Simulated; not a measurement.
# AlHO2: complex band structure, part 2 of 2

How good a tunnel barrier is AlHO2, and along which direction does it leak most?

PBE DFT, plane waves, PAW files (the session's first sound run).

So far. Step 3 (Decaying states in the gap): At the listed wavevectors the last open channel is at -0.61 eV and the next at +5.63 eV on the grid, wider than the gap, since narrow bands can fall between grid energies. At +2.77 eV, the grid energy nearest the filling level (the middle of the gap on the SCF mesh), the slowest state at the listed wavevectors decays with κ = 0.405 Å⁻¹, its amplitude falling by e over 2.5 Å.

## Step 7: Band edges at another level

The geometry of step 2 again, with the functional changed.

Total energies of two functionals don't compare.

This step: LDA DFT, plane waves, PAW files.

The edges again with LDA, at the same atoms.

Input file input.yaml:

```yaml
crystal:
  lattice:
    - [1.43122661, -5.97758041, 0.0]
    - [1.43122661, 5.97758041, 0.0]
    - [0.0, 0.0, 3.70066778]
  atoms:
    - { symbol: Al, position: [0.31902984, 0.68097016, 0.74877978] }
    - { symbol: Al, position: [0.68097016, 0.31902984, 0.24877978] }
    - { symbol: H, position: [0.98045756, 0.01954244, 0.56154295] }
    - { symbol: H, position: [0.01954244, 0.98045756, 0.06154295] }
    - { symbol: O, position: [0.7090599, 0.2909401, 0.74814224] }
    - { symbol: O, position: [0.2909401, 0.7090599, 0.24814224] }
    - { symbol: O, position: [0.92189033, 0.07810967, 0.75282004] }
    - { symbol: O, position: [0.07810967, 0.92189033, 0.25282004] }
kpoints:
  mp_grid: { grid: [8, 8, 6] }
  band_path: { path: [VBM, CBM], npoints: 30 }
scf:
  occupations: { method: fixed }
hamiltonian:
  xc: lda
output:
  eigenvalues: true
```

Command:

```sh
> dft run input.yaml --threads 2 --pin off --max-ram 4096MiB --backend cpu --events-out ev --progress --plain --runs-dir out
```

Numbers of over 12 decimals in the logs are rounded to 6 here.

What it wrote:

```text
[...]
Crystal: 8 atoms, lattice volume = 63.320 Å³
Basis set: ecut = 420 eV, 1227 PW (Γ), FFT grids on a1+a2, a2, a3
Bands: 24, of which v1, the nominal top of the filled ones, is band 16 counted from 1 (15 counted from 0)
Symmetry: 4 space group operations
[...]
k-points: 84 of 384 (time reversal used)
[...]
SCF iter   1: F=—  HF=-3287.398302 eV  |F-HF|=—  |Δ(HF+E_count)|=         —  Δρ=1.39e-2  dr2=1.05e-1  ethr=1.77e-3  ⟨swp⟩=5.1  Hψ=8680  notcnv=0  defer=472
[...]
SCF iter   7: F=-3287.365028 eV  HF=-3287.365028 eV  |F-HF|=4.32e-11  |Δ(HF+E_count)|=   2.09e-8  Δρ=2.44e-6  dr2=1.20e-9  ethr=3.13e-10  ⟨swp⟩=8.5  Hψ=8445  notcnv=0
SCF 1 converged in 7 iterations: F = -3287.365028 eV  dr2 = 1.20e-9
[...]
NSCF: frozen V_eff on 52 k-points
[...]
SCF converged after 7 iterations
Free energy (F): -3287.365028 eV
[...]
Internal energy: -3287.365028 eV  (E = F + TS)
E sigma→0 (E₀):  -3287.365028 eV
Fermi energy:    5.016304 eV
[...]
--- Band table (eV; the first three rows and the last of 84) ---
  k-point 0: bands = [... 12 lower, 3.6837, 4.2871, 4.3098, 5.0115, 10.3706, 13.8111, 14.2632, 14.9788, ... 4 higher]
  k-point 1: bands = [... 12 lower, 3.6513, 3.7996, 4.1599, 4.8014, 10.9435, 14.1605, 14.5267, 14.7478, ... 4 higher]
  k-point 2: bands = [... 12 lower, 3.5816, 3.9076, 3.9684, 4.2767, 12.1024, 14.1824, 14.4807, 14.8390, ... 4 higher]
  k-point 83: bands = [... 12 lower, 3.7342, 3.7342, 4.4277, 4.4277, 13.5862, 13.5862, 14.8879, 14.8879, ... 4 higher]
```

It took 28 s on 2 threads of Arm Neoverse N1, shared host; peak memory 0.38 GiB.

This step gave:

```yaml
free_energy: -3287.3650 eV
fermi_energy: 5.016 eV
gap_on_the_k_mesh: 5.354 eV
gap_on_path: 5.354 eV, by band count; negative where bands overlap
direct_gap_on_path: 5.359 eV
```

Electronic bands along the path, in eV, zero at the Fermi level (highest filled level under fixed occupations); v1 is the highest filled band, c1 the lowest empty one:

| point | v4 | v3 | v2 | v1 | c1 | c2 |
| --- | --- | --- | --- | --- | --- | --- |
| VBM | -1.64 | -1.50 | -1.18 | 0.00 | 6.62 | 7.68 |
| CBM | -1.33 | -0.73 | -0.71 | 0.00 | 5.35 | 8.79 |

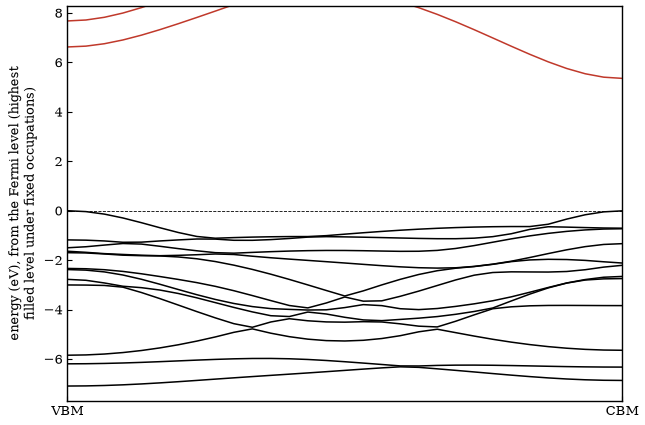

Electronic bands along the path; lines of filled and empty bands in two colours.

The searched edges give 5.35 eV, as on the mesh.

Between step 2 and this run (LDA) the value for the gap on path moves from 5.57 eV to 5.35 eV.

## Step 8: Complex bands at another level

This step: LDA DFT, plane waves, PAW files; complex bands by layer matching along the plane's normal.

The complex bands at that level, over its own gap, at (0, 0) and (0.5, 0).

Input file input.yaml:

```yaml
crystal:
  lattice:
    - [3.70066778, 0.0, 0.0]
    - [0.0, 2.86245322, 0.0]
    - [0.0, 1.43122661, 5.97758041]
  atoms:
    - { symbol: Al, position: [0.74877978, 0.31902984, 0.36194032] }
    - { symbol: Al, position: [0.24877978, 0.68097016, 0.63805968] }
    - { symbol: H, position: [0.56154295, 0.98045756, 0.03908488] }
    - { symbol: H, position: [0.06154295, 0.01954244, 0.96091512] }
    - { symbol: O, position: [0.74814224, 0.7090599, 0.5818802] }
    - { symbol: O, position: [0.24814224, 0.2909401, 0.4181198] }
    - { symbol: O, position: [0.75282004, 0.92189033, 0.15621934] }
    - { symbol: O, position: [0.25282004, 0.07810967, 0.84378066] }
kpoints:
  mp_grid: { grid: [6, 8, 8] }
scf:
  occupations: { method: fixed }
hamiltonian:
  xc: lda
output:
  eigenvalues: true
  transmission:
    leads: [[0, 0]]
    kpoints: [[0.0, 0.0], [0.5, 0.0]]
    e_range: [-1.0, 6.35]
    de: 0.12
```

What it wrote:

```text
[...]
Crystal: 8 atoms, lattice volume = 63.320 Å³
Basis set: ecut = 420 eV, 1227 PW (Γ)
Bands: 24, of which v1, the nominal top of the filled ones, is band 16 counted from 1 (15 counted from 0)
Symmetry: 4 space group operations
[...]
k-points: 84 of 384 (time reversal used)
[...]
SCF iter   1: F=—  HF=-3287.398273 eV  |F-HF|=—  |Δ(HF+E_count)|=         —  Δρ=1.38e-2  dr2=1.05e-1  ethr=1.77e-3  ⟨swp⟩=5.1  Hψ=8659  notcnv=0  defer=476
[...]
SCF iter   7: F=-3287.365028 eV  HF=-3287.365028 eV  |F-HF|=6.14e-11  |Δ(HF+E_count)|=   2.27e-8  Δρ=2.44e-6  dr2=1.14e-9  ethr=3.13e-10  ⟨swp⟩=8.4  Hψ=8417  notcnv=0
SCF 1 converged in 7 iterations: F = -3287.365028 eV  dr2 = 1.14e-9
[...]
transmission: 8 of 16 steps passed
transmission: 16 of 16 steps passed
SCF converged after 7 iterations
Free energy (F): -3287.365028 eV
[...]
Internal energy: -3287.365028 eV  (E = F + TS)
E sigma→0 (E₀):  -3287.365028 eV
Fermi energy:    5.016307 eV
[...]
--- Band table (eV; the first three rows and the last of 84) ---
  k-point 0: bands = [... 12 lower, 3.6837, 4.2871, 4.3098, 5.0115, 10.3706, 13.8111, 14.2632, 14.9788, ... 4 higher]
  k-point 1: bands = [... 12 lower, 3.6599, 4.1717, 4.2480, 5.0123, 10.5139, 13.8151, 14.0337, 15.2263, ... 4 higher]
  k-point 2: bands = [... 12 lower, 3.5911, 3.8339, 4.1291, 5.0141, 10.8890, 13.4487, 14.0404, 15.5435, ... 4 higher]
  k-point 83: bands = [... 12 lower, 3.5177, 3.5177, 4.1588, 4.1588, 14.1212, 14.1212, 16.2472, 16.2472, ... 4 higher]
--- Transmission ---
  basis      : 93 plane waves across, 8 finite elements along
  points     : 2, as listed
[...]
crystal 0  : H2O4Al2, at the sites [0, 0], period 5.9776 Å: whole cells are its period
[...]
channels       : 0.000000e0 a spin
[...]
slowest decay  : 0.3965 /Å at (0.0000, 0.0000)
```

Elapsed: 22 s, on 2 threads; peak memory 0.38 GiB; 38 s of CPU time.

Numbers from this step:

```
level to which the leads are filled                       : 2.677 eV from the Fermi level
decay constant at the filling level, zone centre          : 0.3965 Å⁻¹
decay constant at the filling level, slowest listed point : 0.3965 Å⁻¹
```

K parallel (0, 0); values up to 1.5 1/Å, a degenerate pair printed once or twice; energies at which all values exceed this have no row. The Im kz of the slowest decaying states by energy, zero at the highest filled level on the SCF mesh:

```
energy (eV)  decay 1 (Å⁻¹)  decay 2 (Å⁻¹)  decay 3 (Å⁻¹)  decay 4 (Å⁻¹)
      -1.00          0.460          0.641              -              -
      -0.04          0.260          0.511          0.533          0.720
       1.04          0.366          0.695          0.942           1.12
       2.00          0.398          0.712           1.04           1.27
       2.96          0.391          0.704          0.923           1.19
       4.04          0.334          0.678          0.867           1.08
       5.00          0.194          0.640          0.827          0.979
       5.96          0.587          0.785          0.863           1.32
```

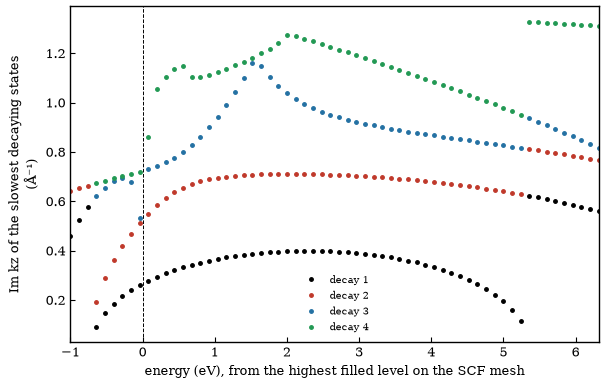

Im kz of the slowest decaying states against energy.

K parallel (0.5, 0); values up to 1.5 1/Å, a degenerate pair printed once or twice; energies at which all values exceed this have no row. Im kz of the slowest decaying states against energy, zero at the highest filled level on the SCF mesh:

```csv
energy (eV),decay 1 (Å⁻¹),decay 2 (Å⁻¹),decay 3 (Å⁻¹),decay 4 (Å⁻¹)
-1.00,0.00651,0.00696,0.737,1.31
-0.04,0.399,1.05,1.27,-
1.04,0.649,1.17,1.18,-
2.00,0.821,1.04,1.04,1.22
2.96,0.886,0.960,0.960,1.24
4.04,0.766,1.02,1.24,1.39
5.00,0.681,1.02,1.02,1.23
5.96,0.591,0.989,1.22,1.25
```

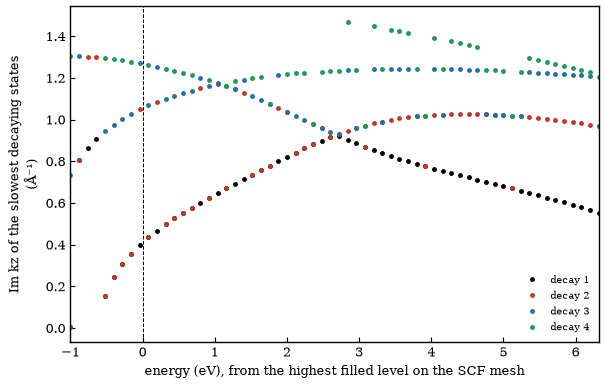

Im kz of the slowest decaying states, plotted against energy.

At the listed wavevectors the last open channel is at -0.64 eV and the next at +5.36 eV on the grid, wider than the gap, since narrow bands can fall between grid energies. At +2.72 eV, the grid energy nearest the filling level (the middle of the gap on the SCF mesh), the slowest state at the listed wavevectors decays with κ = 0.397 Å⁻¹, its amplitude falling by e over 2.5 Å; the first such run, plane (010), gave 0.405 Å⁻¹.

## Step 9: A check of the settings

This step: PBE DFT, plane waves, PAW files; complex bands by layer matching along the plane's normal; changed: output.transmission.kpoints = null, output.transmission.kmesh = [8, 8, 1], scf.max_iter = 80.

This run repeats an earlier one, its twin (the complex run, plane (010)), with three settings changed (output.transmission.kpoints, scf.max_iter, output.transmission.kmesh; files written aside). The setting was drawn as a possible misstep, on purpose. Where the input is shown as a difference, that is against the step before, not the twin.

input.yaml, as its differences from that of step 8:

```diff
@@ -18,4 +18,5 @@
   occupations: { method: fixed }
+  max_iter: 80
 hamiltonian:
-  xc: lda
+  xc: pbe
 output:
@@ -24,4 +25,4 @@
     leads: [[0, 0]]
-    kpoints: [[0.0, 0.0], [0.5, 0.0]]
-    e_range: [-1.0, 6.35]
-    de: 0.12
+    e_range: [-1.0, 6.57]
+    de: 0.13
+    kmesh: [8, 8, 1]
```

What it wrote:

```text
Error: YAML parse error: error: line 28 column 5: invalid length 3, expected a tuple of size 2
  --> <input>:28:5
   |
26 |     e_range: [-1.0, 6.57]
27 |     de: 0.13
28 |     kmesh: [8, 8, 1]
   |     ^ invalid length 3, expected a tuple of size 2
```

It took 0.05 s on 2 threads; peak memory 0.022 GiB.

The program refused the input before any cycle.

The program's message: “Error: YAML parse error: error: line 28 column 5: invalid length 3, expected a tuple of size 2”

The change that led to it: output.transmission.kpoints = null and output.transmission.kmesh = [8, 8, 1].

## Step 10: What came out

| Quantity | Value |
| --- | --- |
| band gap | 5.57 eV |
| least decay constant at mid-gap, normal to (010) | 0.405 Å⁻¹ |
| least decay constant on a mesh, normal to (010) | 0.405 Å⁻¹ |
| least decay constant, LDA | 0.397 Å⁻¹ |

What this shows: With PBE, the slowest decay at the wavevectors tried is κ = 0.405 Å⁻¹, normal to (010). Through such a film the transmission near mid-gap falls as exp(−2κd), a factor of ten every 2.8 Å. A free electron under a barrier of half the gap would need a mass of 0.22 mₑ to decay at this rate. With LDA the gap goes from 5.57 to 5.35 eV and the decay constant, over the first 2 listed wavevectors, from 0.405 to 0.397 Å⁻¹. A semilocal functional narrows gaps, so real decay constants are likely larger.

[Logs are printed without paths, hosts, clocks, repeated set-up lines and the standing remarks that a program may print on its own settings, such as how far it seeks lower states.]

[Hosts, paths, dates, database ids (printed as entryN), source tags and the programs' standing remarks are cut or masked in the printed files.]
